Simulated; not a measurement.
# Run report: Ag3Sb, single-point calculation

Ag3Sb (Pmm2, 4 atoms in the cell), computed with DFT, revPBE, plane waves, PAW, no spin polarisation.

The structure derives from an entry of the Crystallography Open Database. Figures and captions count atoms from 1; the log counts them from 0 in places.

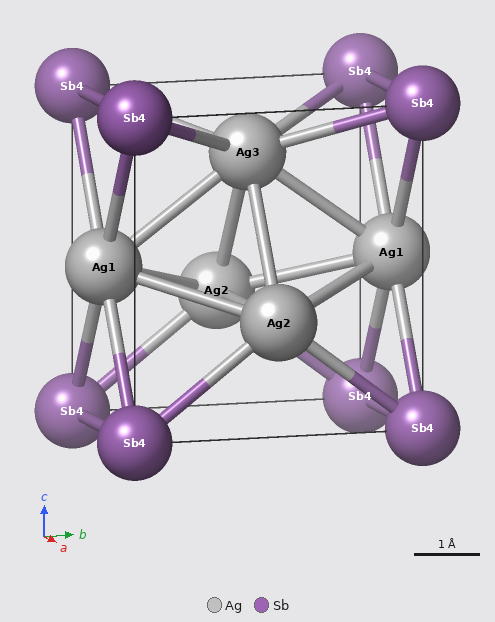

Fig. 1: The input geometry (ball-and-stick view of the cell of the calculation, seen slightly off an axis; atoms are numbered from 1 in the order of the input). An atom can appear more than once, as a periodic image. Near neighbours in the periodic cell (some may lie outside the picture): Ag has 8 Ag at 2.87 to 3.19 Å and 4 Sb at 2.96 to 3.03 Å; Ag has 10 Ag at 2.90 to 3.19 Å and 2 Sb at 2.92 Å; Sb has 10 Ag at 2.92 to 3.03 Å and 2 Sb at 3.19 Å.

The input:
```yaml
crystal:
  lattice:
    - [3.1939510976, 0.0, 0.0]
    - [0.0, 4.6466614514, 0.0]
    - [0.0, 0.0, 5.0738250336]
  atoms:
    - { symbol: Ag, position: [0.5, 0.0, 0.4971027306] }
    - { symbol: Ag, position: [0.0, 0.5, 0.3515002996] }
    - { symbol: Ag, position: [0.5, 0.5, 0.8275822279] }
    - { symbol: Sb, position: [0.0, 0.0, 0.0038147419] }
basis:
  ecutwfc: 500
  ecutrho_ratio: 6
kpoints:
  mp_grid: { grid: [12, 8, 8] }
hamiltonian:
  xc: revpbe
scf:
  occupations: { method: gaussian, width: 0.05 }
output:
  forces: true
  stress: true
```

Command:
```bash
dft run input.yaml --threads 4 --pin off --max-ram 9216MiB --backend cpu --events-out ev --progress --plain --runs-dir out
```

Log:
```
Engine: dft, aarch64-unknown-linux-gnu
Pseudopotentials: kind: paw
Pseudopotential: Ag, paw, valence charge 19, recommended cutoff 420 eV (normal), Ag.paw
Pseudopotential: Sb, paw, valence charge 15, recommended cutoff 420 eV (normal), Sb.paw
Functional definition: revPBE
  parameter kappa = 1.245
  parameter beta = 0.06672455060314922
  exchange = pbe_x(kappa = kappa, mu = beta*pi^2/3)
  correlation = pbe_c(beta = beta)
Crystal: 4 atoms, lattice volume = 75.302 Å³
Basis set: ecut = 500 eV, 1909 PW (Γ), exchange–correlation on 60×90×96 points (8 copies of the dense FFT grid, shifted against one another)
Bands: 41, of which v1, the nominal top of the filled ones, is band 36 counted from 1 (35 counted from 0)
Symmetry: 4 space group operations
Space group: Pmm2 (ITA 25), of the structure as read, at distance tolerance 4.2e-5 Å
k-points: 175 of 768 (time reversal used)
Non-local potential: Ag, projectors of the file, l = 0: 3, l = 1: 2, l = 2: 2, l = 3: 1
Non-local potential: Sb, projectors of the file, l = 0: 2, l = 1: 2, l = 2: 2, l = 3: 2
PAW form: soft (Blöchl's): semilocal exchange-correlation on the pseudo side does not see the compensation charge
PAW frozen core: Ag, regenerated for the run's functional, and the local potential with it (the file was generated under x = pbe(κ = 0.804, μ = 0.2195149727645171), c = pbe(β = 0.06672455060314922))
PAW frozen core: Sb, regenerated for the run's functional, and the local potential with it (the file was generated under x = pbe(κ = 0.804, μ = 0.2195149727645171), c = pbe(β = 0.06672455060314922))
PAW one-centre angular grid: Ag, 590 points (default); XC on 64 Gauss nodes
PAW one-centre angular grid: Sb, 590 points (default); XC on 64 Gauss nodes
Initial density: superposition of atomic densities (neutral atoms: chi_scale 0, normalization atom), corrected by the library's trained network
Initial wavefunctions: pseudopotential atomic-orbital guess
Functional: x = revpbe(κ = 1.245, μ = 0.2195149727645171), c = pbe(β = 0.06672455060314922)
SCF iter   1: F=—  HF=-29278.927244 eV  |F-HF|=—  |Δ(HF+E_count)|=         —  Δρ=3.84e-3  dr2=9.74e-3  ethr=1.77e-3  ⟨swp⟩=6.3  Hψ=25863  notcnv=0
preconditioner: auto → Kerker (q_TF=auto, 2.708 Å⁻¹)  [metal: Δε(μ)=0.045 eV  Ē_g=13.658 eV  σ=0.050 eV  W_gap=0.47  n_scr=30 (ndim 8)  ℏωp=29.6 eV  f_vac=0.000  D(μ)=0.95/eV (n_scr^D=4)]
SCF iter   2: F=—  HF=-29278.925756 eV  |F-HF|=—  |Δ(HF+E_count)|=   1.49e-3  Δρ=1.60e-3  dr2=1.44e-3  ethr=1.35e-5  ⟨swp⟩=2.1  Hψ=12180  notcnv=0
SCF iter   3: F=—  HF=-29278.925781 eV  |F-HF|=—  |Δ(HF+E_count)|=   2.55e-5  Δρ=6.24e-4  dr2=2.79e-4  ethr=2.00e-6  ⟨swp⟩=2.3  Hψ=9386  notcnv=0
SCF iter   4: F=—  HF=-29278.925802 eV  |F-HF|=—  |Δ(HF+E_count)|=   2.14e-5  Δρ=1.12e-4  dr2=1.56e-5  ethr=3.87e-7  ⟨swp⟩=2.1  Hψ=10333  notcnv=0
SCF iter   5: F=—  HF=-29278.925796 eV  |F-HF|=—  |Δ(HF+E_count)|=   6.28e-6  Δρ=3.13e-5  dr2=1.78e-6  ethr=2.16e-8  ⟨swp⟩=2.0  Hψ=10235  notcnv=0
SCF iter   6: F=—  HF=-29278.925796 eV  |F-HF|=—  |Δ(HF+E_count)|=   3.54e-7  Δρ=1.33e-5  dr2=1.82e-7  ethr=2.47e-9  ⟨swp⟩=2.0  Hψ=11218  notcnv=0
SCF iter   7: F=-29278.925796 eV  HF=-29278.925796 eV  |F-HF|=1.01e-8  |Δ(HF+E_count)|=   3.38e-8  Δρ=3.94e-6  dr2=1.78e-8  ethr=1.39e-10  ⟨swp⟩=4.3  Hψ=23872  notcnv=0
SCF 1 converged in 7 iterations: F = -29278.925796 eV  dr2 = 1.78e-8
  greatest PAW one-centre occupation: 1.000 electrons in one spin orbital (limit 2), on the Ag atom at site 1 (counted from 0), in its partial waves of l = 0
```

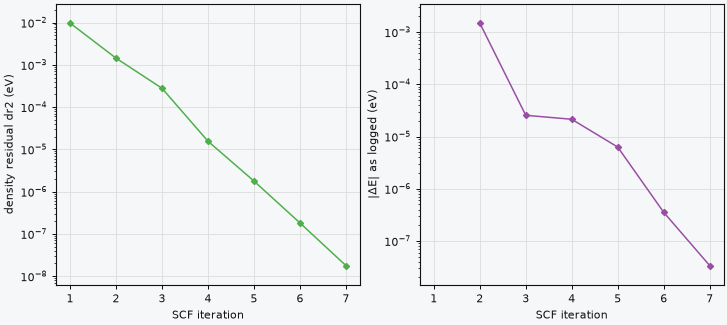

Fig. 2: Convergence of the self-consistent field: density residual dr2 and size of the energy change against the SCF iteration. The residual falls at every step.

```
SCF converged after 7 iterations
Free energy (F): -29278.925796 eV
Harris-Foulkes:  -29278.925796 eV  (|F-HF|=1.01e-8)
Internal energy: -29278.924574 eV  (E = F + TS)
E sigma→0 (E₀):  -29278.925185 eV
Entropy (-TS):   -0.001222 eV (-0.305 meV/atom)
Fermi energy:    16.437939 eV
--- Per-component energies (eV) ---
  E_band       = -850.998431
  E_kinetic    = 1791.480401
  E_local      = -8340.801669  (includes V_loc(G=0)·N_el)
  E_nonlocal   = 600.316716
  E_hartree    = 3814.579238
  E_xc         = -695.064852
  E_vxc        = -802.571784  (∫ρ·V_xc dr)
  E_paw        = -16305.097943  (= ΣΔE_a)
  E_vpaw       = -1728.583609  (= ΣTr[D̂ρ^β])
  E_aug_tail   = -0.000030  (compensation charges beyond the density's cutoff)
  E_ewald      = -10144.091146
  E_core_change = -0.245290  (= ΣΔE_core)
  E_smearing   = -0.001222  (= −TS)
  E_closure    = 0.000000  (closes the sum)
  Σ components = -29278.925796   (vs F -29278.925796, Δ=0.00e0)
--- Forces (eV/Å), atoms counted from 1 ---
  atom   1  Ag     0.00000000    -0.00000000    -0.00683116
  atom   2  Ag    -0.00000000     0.00000000    -0.10043893
  atom   3  Ag     0.00000000    -0.00000000     0.16192104
  atom   4  Sb     0.00000000     0.00000000    -0.05466327
  max |Σ_I F_I| component: 1.23e-5 eV/Å
--- Stress (GPa, compression-positive) ---
        8.133004      -0.000000      -0.000000
       -0.000000       9.473012       0.000000
       -0.000000       0.000000       8.594303
  P = ⅓ Tr σ = 8.7334 GPa (87.334 kbar)
```

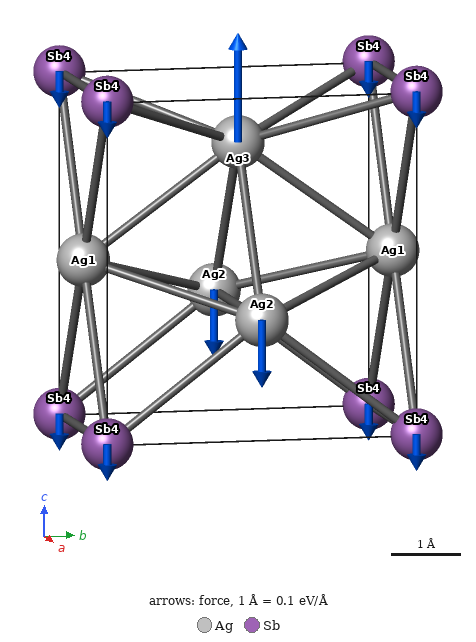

Fig. 3: Forces on the atoms as blue arrows (ball-and-stick view of the cell of the calculation, seen slightly off an axis; atoms are numbered from 1 in the order of the input); the smallest are left out. The largest act on Ag3 (0.16 eV/Å); Ag2 (0.10 eV/Å); Sb4 (0.05 eV/Å). The geometry is not a stationary point of this energy.

Key numbers:

| quantity | value |
| --- | --- |
| outcome | converged |
| space group (tolerance 0.01 Å) | Pmm2 (25) |
| electrons treated | 72 |
| free energy | −29278.9258 eV |
| Fermi energy | 16.438 eV |
| pressure | 8.73 GPa |
| largest force (length of the vector) | 0.162 eV/Å |
| hardware | 4 threads of Arm Neoverse V1, 24 GiB of memory available, shared host |
| wall time | 15 s (CPU time 59 s) |
| peak memory | 0.74 GiB |

Settings chosen away from the usual ones: basis.ecutrho_ratio = 6, hamiltonian.xc = "revpbe". The cell is under a pressure of 8.7 GPa at this level, so it is not at its equilibrium volume.
